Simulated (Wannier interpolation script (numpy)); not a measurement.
# Tc: spin Hall effect against filling

Tc in the cubic space group Fm3̄m; a = 3.900 Å. Bands with spin–orbit coupling from PBE in Quantum ESPRESSO were turned into Wannier functions on 5 × 5 × 5 k-points and interpolated to 140 × 140 × 140 for the sum, with Fermi occupations at 100 K. The component σ^z_xy gives the flow along x of spin along z when the field points along y; the unit is (ħ/e) S/cm, and numbers given in ħ/2e are twice as large. In this cubic crystal one number holds for every such set of perpendicular axes, up to the sign.

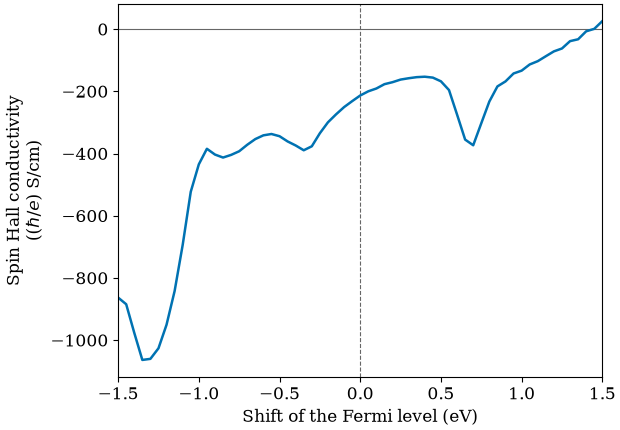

The spin Hall conductivity of the neutral crystal, at zero shift, is −214 (ħ/e) S/cm. Within 0.1 eV to either side it lies between −251 and −191 (ħ/e) S/cm. The sign changes at about +1.45 eV. The curve lies farthest from zero at −1.35 eV, with −1060 (ħ/e) S/cm. Other potentials or Wannier functions can move such values by a tenth or more. Small kinks in the curve can come from the finite mesh. Across the transition series the intrinsic value tends to be negative up to about half filling of the d shell and positive beyond. Tc, with 7 valence electrons, lies close to the change of sign. The shift moves the filling alone; the bands stay those of the pure crystal. The sum holds the intrinsic contribution only, without scattering. Tc normally takes another structure (P6₃/mmc).

The underlying crystal structure is not the ambient form of Tc, or its cell was measured under non-ambient conditions.

Unless a measurement is named, the values are calculated.

Wall times in the study that this comes from, which may hold more runs than are used here (PBE, spin-orbit, Tc, 1 atom, cutoff 857.2 eV), on shared hosts:

| program | run | k-mesh | hardware | wall time |
| --- | --- | --- | --- | --- |
| Quantum ESPRESSO's pw.x | SCF | 7×7×7 | 4 MPI ranks of Arm Neoverse V2 | 3.7 s |
| Quantum ESPRESSO's pw.x | states at fixed density | 5×5×5 | 4 MPI ranks of Arm Neoverse V2 | 28 s |
| Wannier interpolation script | sums over meshes up to 140×140×140 | 5×5×5 | 4 threads of Arm Neoverse V2 | 25 s |

Each time is that of one step. Some steps read the files of earlier runs, which need not all be listed here.
